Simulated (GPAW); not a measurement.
# AlP: optical spectrum from first principles

Wanted: where AlP starts to absorb, how strongly, and its refractive index. The cell comes from an older database entry, whose edges can differ from later determinations, mostly by under a per cent.

Main program and level: GPAW 26.7.0; DFT, LDA, plane-wave PAW (GPAW data sets), scalar-relativistic, RPA, optical limit.

The database entry behind the starting cell differs from later determinations by our own check (0.1 to 0.3 % short, probably kX units), so it need not match the best structure at ambient conditions.

## (1) Starting point

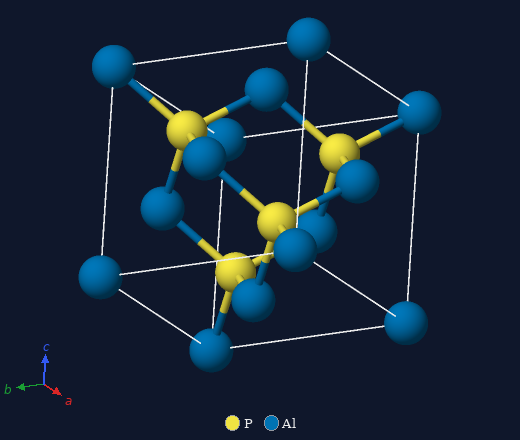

The starting structure, seen from a free direction (phosphorus yellow, aluminium blue). This picture shows the conventional cell, with its axes. Bonds to atoms that aren't drawn are left out. Some periodic images of atoms are drawn too.

## (2) Ground state

The self-consistent density comes first; it also tells whether there is a gap, which decides the occupations and the need for a Drude term.

This step: DFT, LDA, plane-wave PAW (GPAW data sets), scalar-relativistic, ground state (GPAW 26.7.0).

File gs.py:

```python
from ase import Atoms
from ase.dft.bandgap import bandgap
from gpaw import GPAW, PW, FermiDirac

atoms = Atoms(['P', 'Al'],
              cell=[[0.000000000000, 2.725500000000, 2.725500000000],
                    [2.725500000000, 0.000000000000, 2.725500000000],
                    [2.725500000000, 2.725500000000, 0.000000000000]],
              scaled_positions=[[0.750000000000, 0.750000000000, 0.750000000000],
                                [0.000000000000, 0.000000000000, 0.000000000000]],
              pbc=[True, True, True])
atoms.calc = GPAW(mode=PW(500), xc='LDA', kpts={'size': (7, 7, 7), 'gamma': True},
                  occupations=FermiDirac(0.05), maxiter=150, txt='gs.txt')
print('energy (eV)', atoms.get_potential_energy())
print('Fermi level (eV)', atoms.calc.get_fermi_level())
print('valence electrons', atoms.calc.get_number_of_electrons())
print('gap (eV)', bandgap(atoms.calc, output=None)[0])
print('direct gap (eV)', bandgap(atoms.calc, direct=True, output=None)[0])
atoms.calc.write('gs.gpw')
```

The run is started by

```bash
$ OMP_NUM_THREADS=1 python gs.py
```

Numbers of over 12 decimals in the logs are rounded to 6 here.

The log of the run:

```text
__  _  _
 | _ |_)|_||  |
 |__||  | ||/\| - 26.7.0

Versions:
  Python: 3.12.14
  ASE:    3.29.0
  Numpy:  2.5.5
  Scipy:  1.18.1
  Libxc:  7.0.0

Input parameters:
  mode=PW(ecut=500.0),
  kpts=MonkhorstPack(size=(7, 7, 7), gamma=True),
  maxiter=150,
  occupations=Occupations(name='fermi-dirac', width=0.05, fixmagmom=False),
  xc=XC(name='LDA')

Diagonalizing LCAO Hamiltonian
Converting LCAO to pw mode

                    P

       Al

Atoms  # Å, Bohr magnetons
|   | symbol |        x |        y |        z |    initial magnetic moments |
| 0 |      P | 4.088250 | 4.088250 | 4.088250 | ( 0.0000,  0.0000,  0.0000) |
| 1 |     Al | 0.000000 | 0.000000 | 0.000000 | ( 0.0000,  0.0000,  0.0000) |

Unit cell  # Å
| periodic |        x |        y |        z |  lengths |    angles |
|      yes | 0.000000 | 2.725500 | 2.725500 | 3.854439 | 60.000000 |
|      yes | 2.725500 | 0.000000 | 2.725500 | 3.854439 | 60.000000 |
|      yes | 2.725500 | 2.725500 | 0.000000 | 3.854439 | 60.000000 |

Number of symmetries: 24
Symmetry operations  # r_c * U_cc + t_c -> r_c
|    | kind |            matrix            |
|  0 |  E   |  1, 0, 0,  0, 1, 0,  0, 0, 1 |
|  1 |  σ   |  1, 0, 0,  0, 0, 1,  0, 1, 0 |
|  2 |  σ   |  1, 0,-1,  0, 1,-1,  0, 0,-1 |
|  3 |  C3  |  1, 0,-1,  0, 0,-1,  0, 1,-1 |
|  4 |  C3  |  1,-1, 0,  0,-1, 1,  0,-1, 0 |
|  5 |  σ   |  1,-1, 0,  0,-1, 0,  0,-1, 1 |
|  6 |  σ   |  0, 1, 0,  1, 0, 0,  0, 0, 1 |
|  7 |  C3  |  0, 1, 0,  0, 0, 1,  1, 0, 0 |
|  8 |  C2  |  0, 1,-1,  1, 0,-1,  0, 0,-1 |
|  9 |  S4  |  0, 1,-1,  0, 0,-1,  1, 0,-1 |
| 10 |  C3  |  0, 0, 1,  1, 0, 0,  0, 1, 0 |
| 11 |  σ   |  0, 0, 1,  0, 1, 0,  1, 0, 0 |
| 12 |  S4  |  0, 0,-1,  1, 0,-1,  0, 1,-1 |
| 13 |  C3  |  0, 0,-1,  0, 1,-1,  1, 0,-1 |
| 14 |  S4  |  0,-1, 1,  1,-1, 0,  0,-1, 0 |
| 15 |  C2  |  0,-1, 1,  0,-1, 0,  1,-1, 0 |
| 16 |  C3  |  0,-1, 0,  1,-1, 0,  0,-1, 1 |
| 17 |  S4  |  0,-1, 0,  0,-1, 1,  1,-1, 0 |
| 18 |  S4  | -1, 1, 0, -1, 0, 1, -1, 0, 0 |
| 19 |  C3  | -1, 1, 0, -1, 0, 0, -1, 0, 1 |
| 20 |  C3  | -1, 0, 1, -1, 1, 0, -1, 0, 0 |
| 21 |  S4  | -1, 0, 1, -1, 0, 0, -1, 1, 0 |
| 22 |  σ   | -1, 0, 0, -1, 1, 0, -1, 0, 1 |
| 23 |  C2  | -1, 0, 0, -1, 0, 1, -1, 1, 0 |

BZ-sampling:
  Number of BZ points: 343
  Number of IBZ points: 20

  Monkhorst-Pack size: [7, 7, 7]
  Monkhorst-Pack shift: [0, 0, 0]

K-points  # in reciprocal-cell coordinates
|     |                                coordinates |     weight |
|   0 | (  0.00000000,   0.00000000,   0.00000000) | 0.00291545 |
|   1 | (  0.14285714,   0.14285714,   0.00000000) | 0.01749271 |
|   2 | (  0.14285714,   0.14285714,   0.14285714) | 0.02332362 |
|   3 | (  0.28571429,   0.14285714,   0.14285714) | 0.03498542 |
|   4 | (  0.28571429,   0.28571429,   0.00000000) | 0.01749271 |
|   5 | (  0.28571429,   0.28571429,   0.14285714) | 0.06997085 |
|   6 | (  0.28571429,   0.28571429,   0.28571429) | 0.02332362 |
|   7 | (  0.42857143,  -0.28571429,  -0.28571429) | 0.03498542 |
|   8 | (  0.42857143,   0.28571429,  -0.42857143) | 0.13994169 |
|   9 | (  0.42857143,   0.28571429,  -0.28571429) | 0.06997085 |
| ... |                                            |            |
|  19 | (  0.42857143,   0.42857143,   0.42857143) | 0.02332362 |

Plane wave coefficients: 1040
Cutoff: 500.0 eV

Spin-components: 1 (collinear spins)
Bands:           8
Projectors:      10
Spin-degeneracy: 2
Datatype:        complex128

Parallelization:
  kpt:    1
  domain: 1
  band:   1

Density:
  Valence electrons: 8.0
  Components: 1
  Grid points: [20 20 20]
  Charge: 0.0  # |e|

Potential:
  Grid points: [20 20 20]

species:
  P:
    name:    Phosphorus
    id:
    Z:       15.0
    valence: 5
    core:    10
    charge:  0.0  # [|e|]
    compensation charges:
      type: gauss
      rc: 0.30  # [Å]
      lmax: 2
    cutoffs:
      filter: 1.69  # [Å]
      core: 1.81  # [Å]
    projectors
    | kind |    occ | energy [eV] | rcut [Å] |
    |   3s |  2.000 |     -14.015 |    0.953 |
    |   3p |  3.000 |      -5.596 |    0.953 |
    |    s |        |      13.197 |    0.953 |
    |    p |        |      21.615 |    0.953 |
    |    d |        |       0.000 |    0.953 |

    Using partial waves for P as LCAO basis

  Al:
    name:    Aluminium
    id:
    Z:       13.0
    valence: 3
    core:    10
    charge:  0.0  # [|e|]
    compensation charges:
      type: gauss
      rc: 0.34  # [Å]
      lmax: 2
    cutoffs:
      filter: 1.91  # [Å]
      core: 2.36  # [Å]
    projectors
    | kind |    occ | energy [eV] | rcut [Å] |
    |   3s |  2.000 |      -7.830 |    1.085 |
    |   3p |  1.000 |      -2.783 |    1.085 |
    |    s |        |      19.382 |    1.085 |
    |    p |        |      24.428 |    1.085 |
    |    d |        |       0.000 |    1.085 |

    Using partial waves for Al as LCAO basis

Reference energy: -15851.027115  # eV

eigensolver:
  PPCG
  Converge bands: occupied
  niter=2

density mixing:
  MSR1-Mixer
  Pratt-step length: 0.05
  Maximum mixing coefficient: 0.75
  Old densities: 10
  SVD Regularization: 0.005
  Good broyden scale: 1.0
  Trust region scale: 1.0
  Backstep threshold: 4.0
  History deletion threshold: 6.0
  Fourier metric: weight=20.0, sigma=0.015

occupation numbers:
  Fermi-Dirac:
    width: 0.0500  # eV

poisson solver:
  ecut: 4000.0  # eV

xc functional:
  name: None

convergence criteria:
- Maximum [total energy] change in last 3 cyles: 0.0005 eV / valence electron
- Maximum integral of absolute [dens]ity change: 0.0001 electrons / valence electron
- Maximum integral of absolute [eigenst]ate change: 4e-08 eV^2 / valence electron
maximum number of iterations: 150

SCF iterations
|iter     |      energy | eigst |  dens |
|iter:   1||  -11.702512 | -0.20 |       |
|iter:   2||  -11.648622 | -2.22 | -0.77 |
|iter:   3||  -11.389254 | -1.61 | -0.81 |
|iter:   4||  -11.386735 | -3.07 | -1.50 |
|iter:   5||  -11.386717c| -4.32 | -2.10 |
|iter:   6||  -11.386734c| -5.69 | -2.73 |
|iter:   7||  -11.386734c| -7.14 | -3.64 |
|iter:   8||  -11.386734c| -7.61c| -4.19c|

Converged in 8 steps
SCF loop duration: 1.617 s (0.202 s/step)
Energy contributions relative to reference atoms: (reference = -15851.027115)

Energy contributions:
  Kinetic:          15.123506
  Coulomb:         -13.306254
  Zero:             -0.018106
  External:          0.000000
  Xc:              -13.185881
  Entropy:          -0.000000
  Spinorbit:         0.000000
  ----------------------------
  Free energy:     -11.386734
  Extrapolated:    -11.386734

dipole moment: (-6.441046, -6.441046, -6.441046)  # |e|*Ang

Fermi level: 4.891
Eigenvalues  # (at kpt = [0.000, 0.000, 0.000])
| band index |      eig [eV] | occ [0-2] |
|          0 |        -7.422 |     2.000 |
|          1 |         4.122 |     2.000 |
|          2 |         4.122 |     2.000 |
|          3 |         4.122 |     2.000 |
|          4 |         7.277 |     0.000 |
|          5 |         8.601 |     0.000 |
|          6 |         8.601 |     0.000 |
|          7 |         8.601 |     0.000 |

Gap: 1.566 eV
Transition (v -> c):
  (s=0, k=0, n=3, [0.00, 0.00, 0.00]) -> (s=0, k=16, n=4, [0.43, 0.43, 0.00])
Direct/indirect transitions are different
Direct gap: 3.155 eV
Transition at: (s=0, k=0, n=3, [0.00, 0.00, 0.00])

--- standard output ---
energy (eV) -11.386734
Fermi level (eV) 4.891193
valence electrons 8.0
gap (eV) 1.565561
direct gap (eV) 3.155022
```

The job ended after 2.7 s (1 thread of Arm Neoverse V2, shared host; peak memory 0.13 GiB).

Numbers from this step:

* energy: -11.39 eV
* Fermi energy: 4.891 eV
* gap on the k-mesh: 1.566 eV
* direct gap on the mesh: 3.155 eV
* electrons: 8

There is a gap, 1.57 eV on this mesh (points off the mesh can give less), so no carriers' term is needed.

## (3) Bands for the response

The response needs many more empty bands than the density does.

This step: DFT, LDA, plane-wave PAW (GPAW data sets), scalar-relativistic, bands at fixed density (GPAW 26.7.0).

File nscf.py:

```python
from ase.dft.bandgap import bandgap
from gpaw import GPAW, FermiDirac

calc = GPAW('gs.gpw').fixed_density(kpts={'size': (11, 11, 11), 'gamma': True}, nbands=31, convergence={'bands': 25},
                                    occupations=FermiDirac(0.001), txt='nscf.txt')
print('gap (eV)', bandgap(calc, output=None)[0])
print('direct gap (eV)', bandgap(calc, direct=True, output=None)[0])
print('top band over the Fermi level (eV)', min(calc.get_eigenvalues(kpt=k)[24] for k in range(len(calc.get_ibz_k_points()))) - calc.get_fermi_level())
calc.write('full.gpw', mode='all')
```

The run is started by

```bash
$ OMP_NUM_THREADS=1 python nscf.py
```

The log of the run:

```text
Diagonalizing LCAO Hamiltonian
Converting LCAO to pw mode
convergence criteria:
- Maximum integral of absolute [eigenst]ate change: 4e-08 eV^2 / valence electron
maximum number of iterations: 150

SCF iterations
|iter     |      energy | eigst |  dens |
|iter:   1||             | +3.43 |       |
|iter:   2||             | +1.68 |       |
|iter:   3||             | -0.49 |       |
|iter:   4||             | -1.91 |       |
|iter:   5||             | -3.41 |       |
|iter:   6||             | -4.68 |       |
|iter:   7||             | -6.16 |       |
|iter:   8||             | -7.20 |       |
|iter:   9||             | -7.72c|       |
SCF steps: 9
  __  _  _
 | _ |_)|_||  |
 |__||  | ||/\| - 26.7.0

Versions:
  Python: 3.12.14
  ASE:    3.29.0
  Numpy:  2.5.5
  Scipy:  1.18.1
  Libxc:  7.0.0

Input parameters:
  mode=PW(ecut=500.0),
  convergence={'bands': 25},
  gpts=array([20, 20, 20]),
  kpts=MonkhorstPack(size=(11, 11, 11), gamma=True),
  maxiter=150,
  nbands=31,
  occupations=Occupations(name='fermi-dirac', width=0.001, fixmagmom=False),
  parallel={},
  xc=XC(name='LDA')

--- standard output ---
gap (eV) 1.488804
direct gap (eV) 3.155022
top band over the Fermi level (eV) 27.500471
```

Run time: 20 s. Hardware: 1 thread; peak memory 0.17 GiB.

This step gave:

```
gap on the k-mesh : 1.489 eV
```

## (4) Dielectric function, RPA

Transitions between filled and empty bands, summed over the zone, give the optical response, so mesh, band count and broadening shape it.

The induced potential is part of this response.

This step: DFT, LDA, plane-wave PAW (GPAW data sets), scalar-relativistic, RPA, optical limit (GPAW 26.7.0).

File df.py:

```python
from gpaw.response.df import DielectricFunction

df = DielectricFunction('full.gpw', frequencies={'type': 'nonlinear', 'domega0': 0.03, 'omega2': 8},
                        ecut=50,
                        eta=0.15,
                        nbands=25,
                        txt='df.txt')
for direction in ['x']:
    df.get_dielectric_function(xc='RPA', direction=direction, filename=f'df_{direction}.csv')
```

The run is started by

```bash
$ OMP_NUM_THREADS=1 python df.py
```

The log of the run:

```text
Using integrator: PointIntegrator
NonLinearFrequencyDescriptor(from 0.000 to 43.870 eV, 448 points)
Nonperiodic BCs:  [False False False]
Using integrator: PointIntegrator
NonLinearFrequencyDescriptor(from 0.000 to 43.870 eV, 448 points)
Nonperiodic BCs:  [False False False]

Calculating chi0 body with:
    Ground state adapter containing:
    Number of spins: 1
    Number of kpoints: 1331
    Number of irreducible kpoints: 56
    Number of completely occupied states: 4
    Number of partially occupied states: 4

    Linear response parametrization:
    q_c: [0.0, 0.0, 0.0]
    Number of frequency points: 448
    Planewave cutoff: 50.0
    Number of bands: 25
    Number of planewaves: 27
    Broadening (eta): 0.15

Integrating chi0 body.

Symmetries of q_c:
    Direct symmetries (Uq -> q): 24
    Indirect symmetries (TUq -> q): 24
In total 48 allowed symmetries.

56 groups of equivalent kpoints. 95.792637% reduction.

Integral kind: spectral function

Calculating chi0 optical extensions with:
    Ground state adapter containing:
    Number of spins: 1
    Number of kpoints: 1331
    Number of irreducible kpoints: 56
    Number of completely occupied states: 4
    Number of partially occupied states: 4

    Linear response parametrization:
    Number of frequency points: 448
    Planewave cutoff: 50.0
    Number of bands: 25
    Number of planewaves: 27
    Broadening (eta): 0.15
Integrating chi0 head and wings.

Symmetries of q_c:
    Direct symmetries (Uq -> q): 24
    Indirect symmetries (TUq -> q): 24
In total 48 allowed symmetries.

56 groups of equivalent kpoints. 95.792637% reduction.

Integral kind: spectral function wings
```

Elapsed: 3.2 s, on 1 thread; peak memory 0.21 GiB.

Numbers from this step:

* electronic dielectric constant ε∞, mean over x, y and z (by symmetry where fewer were run): 8.002
* main peak of Im epsilon, first axis: 4.410 eV

Some rows of df_x.csv (energy; Re and Im without local fields; Re and Im with them):

```text
0.000000, 9.061095, 0.000000, 8.002287, 0.000000
0.429336, 9.128440, 0.047740, 8.058804, 0.040061
0.878195, 9.351766, 0.103993, 8.246173, 0.087229
1.347938, 9.787119, 0.179781, 8.611231, 0.150703
1.840057, 10.550791, 0.299249, 9.251170, 0.250707
2.356191, 11.914473, 0.532388, 10.393735, 0.446413
2.898142, 14.712157, 1.229502, 12.745520, 1.044478
3.467895, 20.624014, 6.994582, 17.564068, 6.062509
4.067647, 17.397520, 22.396229, 14.780569, 17.912354
4.699832, 1.603456, 20.714059, 2.200334, 16.997383
5.367152, -2.433365, 15.116564, -0.858404, 11.905709
6.072622, -5.425452, 7.749597, -4.237876, 6.772269
6.819608, -4.422902, 5.081131, -3.141442, 4.615608
7.611886, -4.008351, 4.228831, -2.713912, 4.026948
8.453705, -3.355720, 2.222639, -2.584803, 2.476794
9.349861, -2.843940, 1.718730, -2.168950, 2.335525
10.305790, -2.197149, 1.188177, -1.665103, 1.782747
11.327680, -1.417903, 0.651689, -1.272428, 0.948909
12.422601, -0.902404, 0.470180, -0.780009, 0.658107
13.598673, -0.471526, 0.310201, -0.395517, 0.396553
```

Values under the direct gap are tails of Lorentzian lines. The Im ε, E ∥ x by photon energy; read off at these points:

```
photon energy (eV)  Im ε, E ∥ x
               0.0            0
               1.0        0.102
               2.0        0.297
               3.0         1.34
               4.0         16.6
               4.4         21.4
               5.0         14.7
               5.6         13.9
               6.0         7.11
               7.0         4.53
               8.0         3.61
               9.0         2.24
              10.0         1.67
              11.0         1.05
              12.0        0.807
              13.0        0.483
```

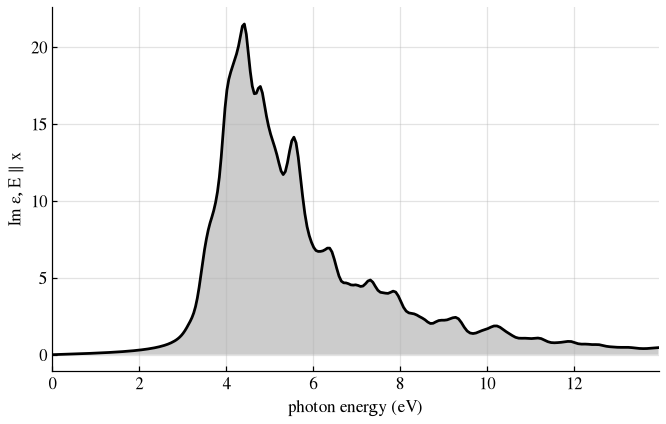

Im ε, E ∥ x against photon energy.

The Re ε, E ∥ x by photon energy:

```
photon energy (eV)  Re ε, E ∥ x
                 0         8.00
                 1         8.32
                 2         9.54
                 3         13.5
                 4         16.7
                 5        -1.50
                 6        -4.81
                 7        -2.73
                 8        -3.34
                 9        -1.80
                10        -1.30
                11        -1.25
                12       -0.958
                13       -0.604
```

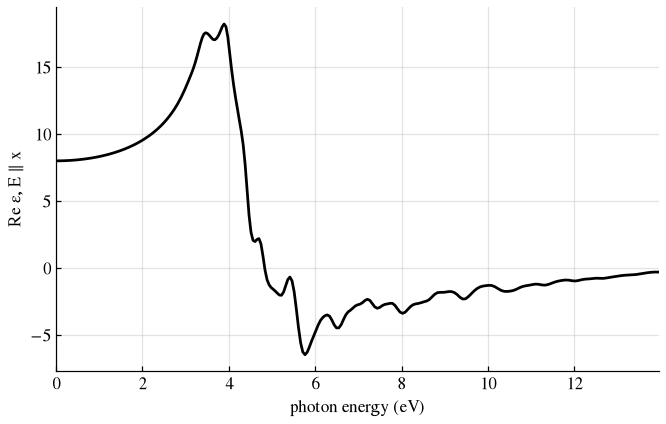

Re ε, E ∥ x, plotted against photon energy.

The reflectivity at normal incidence, E ∥ x has structure finer than the step of the table below, so its rows give means over 1 eV, whole bins alone (the curve runs from 0 to 14.0 eV). Peaks (eV: height): 5.8: 59.2, 6.5: 55.6, 8.1: 55.8, 9.5: 56.9, 10.7: 55.1, 11.4: 54.6, 12.8: 52.2.

Table of reflectivity at normal incidence, E ∥ x by photon energy; means over each step:

```
photon energy (eV)  reflectivity at normal incidence, E ∥ x (%)
                 1                                         23.6
                 2                                         26.3
                 3                                         33.3
                 4                                         45.5
                 5                                         49.6
                 6                                         54.3
                 7                                         49.0
                 8                                         51.3
                 9                                         48.4
                10                                         47.5
                11                                         52.1
                12                                         49.2
                13                                         49.6
```

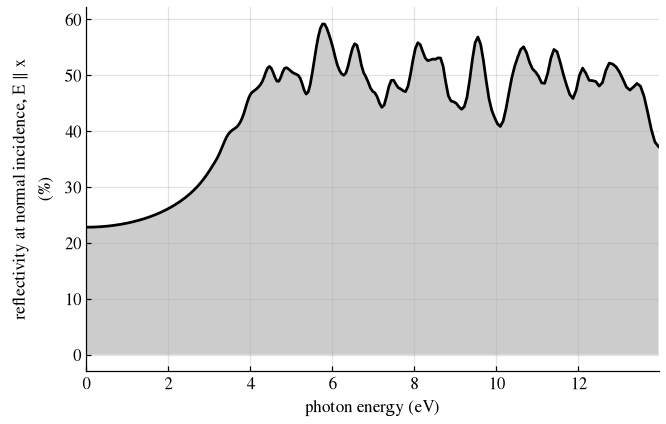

Reflectivity at normal incidence, E ∥ x, plotted against photon energy.

Values under the direct gap are tails of Lorentzian lines. The Im ε, E ∥ x by photon energy; read off at these points:

```
photon energy (eV)  without local fields  with local fields
               0.0                     0                  0
               1.0                 0.121              0.102
               2.0                 0.354              0.297
               3.0                  1.56               1.34
               4.0                  20.7               16.6
               4.4                  26.5               21.4
               5.0                  17.5               14.7
               6.0                  7.89               7.11
               7.0                  4.94               4.53
               8.0                  3.08               3.61
               9.0                  2.12               2.24
              10.0                  1.53               1.67
              11.0                 0.807               1.05
              12.0                 0.565              0.807
              13.0                 0.357              0.483
```

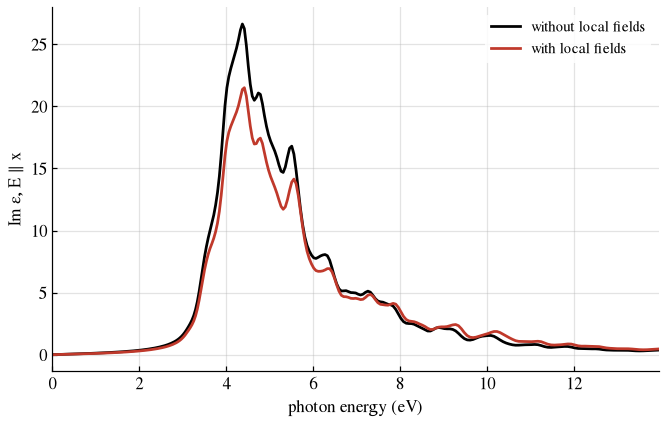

Im ε, E ∥ x against photon energy.

Refractive index n and extinction k against photon energy:

```
photon energy (eV)      n       k
                 0   2.83       0
                 1   2.88  0.0177
                 2   3.09  0.0481
                 3   3.67   0.182
                 4   4.48    1.85
                 5   2.57    2.85
                 6   1.37    2.59
                 7   1.13    2.00
                 8  0.888    2.03
                 9  0.733    1.53
                10  0.640    1.31
                11  0.438    1.20
                12  0.384    1.05
                13  0.291   0.830
```

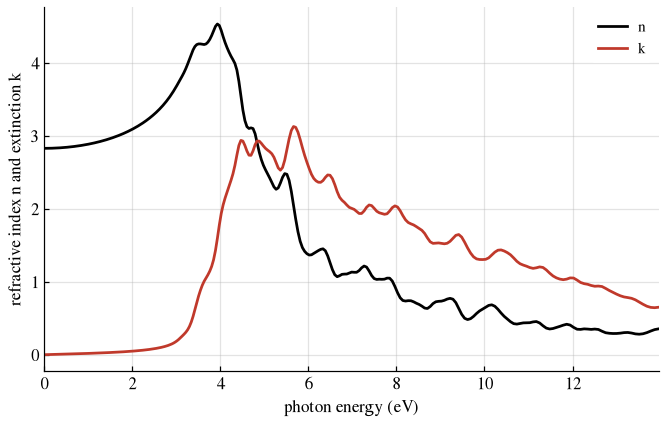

Refractive index n and extinction k against photon energy.

From ε follow the optical constants at some laser and lamp lines:

```
wavelength (nm)     n      k  R (%)     1/α
           1064  2.91  0.021   23.8  4.0 µm
            633  3.08  0.046   26.0  1.1 µm
            532  3.21  0.067   27.6  629 nm
            450  3.46  0.115   30.4  312 nm
            405  3.74  0.211   33.5  153 nm
            308  4.44  1.939   46.8   13 nm
            248  2.57  2.849   50.7  6.9 nm
```

Below the direct gap, k and the depth come from the tails of the Lorentzian lines, not from transitions.

Rows near the edge hang on the gap, which this functional as a rule makes too small, and phonon-assisted absorption is left out.

## (5) Results

```json
{
  "electronic dielectric constant ε∞, mean over x, y and z (by symmetry where fewer were run) (RPA)": "8.00",
  "main peak of Im epsilon, first axis": "4.41 eV"
}
```

What this shows: At this level (LDA, RPA) AlP has ε∞ = 8.00 and n = 2.86 at 1550 nm, and Im ε peaks at 4.4 eV. On the mesh the gap is 1.49 eV and the least direct gap 3.16 eV, so on this mesh the band edges lie at different points. Local fields change the static value along x from 9.06 to 8.00 (-12 %). Distinct maxima of Im ε, read by a parabola through the highest points, lie at 4.41 eV (22) and 5.56 eV (14). Excitons and phonon-assisted transitions are missing; LDA gaps are as a rule too small, which pulls the onset down and ε∞ up. The sum runs over mesh points, so small or evenly spaced maxima can still be ripples of the mesh.

[Machine, clock and banner lines and Python warnings are left out of the logs.]

[Logs are printed without paths, hosts, clocks, repeated set-up lines and the standing remarks that a program may print on its own settings, such as how far it seeks lower states.]

[Hosts, paths, dates, database ids (printed as entryN), source tags and the programs' standing remarks are cut or masked in the printed files.]
